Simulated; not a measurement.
# ε₂ of TiO₂: LDA, PBEsol and r²SCAN compared

Anatase (TiO₂) in the tetragonal space group I4₁/amd, with a = 3.784 Å and c = 9.515 Å. The same cell was run with LDA, PBEsol and r²SCAN on 10 × 10 × 10 k-points with the bands interpolated in between, from independent transitions between the bands. The plot shows ε₂ for a field along the optic axis.

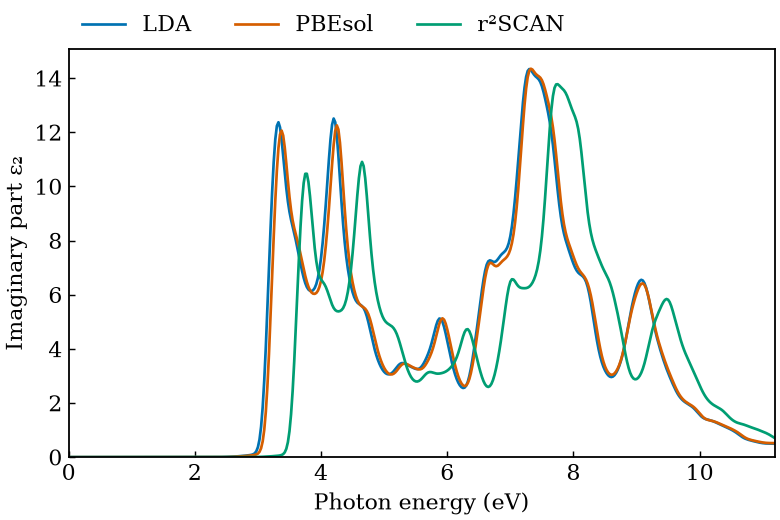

| functional | smallest vertical gap (eV) | ε∞, field along the optic axis | one peak of ε₂ (eV) |
| --- | --- | --- | --- |
| LDA | 2.37 | 6.77 | 7.3 |
| PBEsol | 2.42 | 6.65 | 7.3 |
| r²SCAN | 2.86 | 5.89 | 7.7 |

r²SCAN opens the widest vertical gap, 2.86 eV, 0.49 eV more than LDA, and has the lowest ε∞. Moved up by 0.45 eV, the curve of LDA stays within 15 % of the tallest peak from that of r²SCAN. The attraction between electron and hole is left out; it would move strength to lower energies. Local fields are left out. With LDA the smallest gap of all, 2.03 eV, is indirect; the weak absorption that sets in there needs phonons and is missing here. All of these functionals as a rule give too small a gap.

Values given without a source come from calculations.

Wall times of the underlying runs (SCF, optical response and bands, TiO2, 6 atoms, k-mesh 8×8×8, dense mesh 10×10×10), all on 4 threads of Arm Neoverse V2, shared host:

| level | cutoff | wall time |
| --- | --- | --- |
| PBEsol | 420 eV | 31 s |
| LDA | 420 eV | 29 s |
| r2SCAN | 500 eV | 71 s |
